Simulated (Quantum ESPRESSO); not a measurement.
# Bands of LiCl along high-symmetry lines

LiCl, cubic, space group Fm3̄m (No. 225); a = 5.143 Å. These bands were calculated in Quantum ESPRESSO with the PBE functional (a plane-wave cutoff of 898 eV). Dots are the computed points. Zero is the top of the valence band.

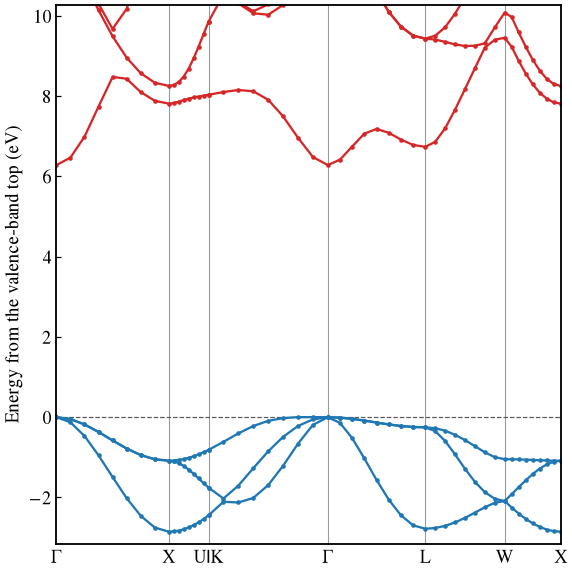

On the lines shown, the highest filled state is between Γ and K (about 13 % of the way from Γ), the lowest empty one at Γ. The gap is 6.28 eV, only 2 meV less than the smallest vertical one. The top valence bands (3 of them) reach down to −2.9 eV. Gaps from PBE tend to fall short of measured ones, often by a third or more.

Measured cost of this study's runs, whether or not they are used above (Quantum ESPRESSO's pw.x, PBE, LiCl, 2 atoms, cutoff 66 Ry), all on 4 MPI ranks of Intel Xeon Platinum 8259CL at 2.50GHz (Skylake/Cascade Lake), shared host:

| run | k-mesh | wall time |
| --- | --- | --- |
| SCF | 8×8×8 | 4.9 s |
| bands at fixed density | – | 4.7 s |

Each time is that of one step. Some steps read the files of earlier runs, which need not all be listed here.

[This study's Quantum ESPRESSO runs used version 7.5.]
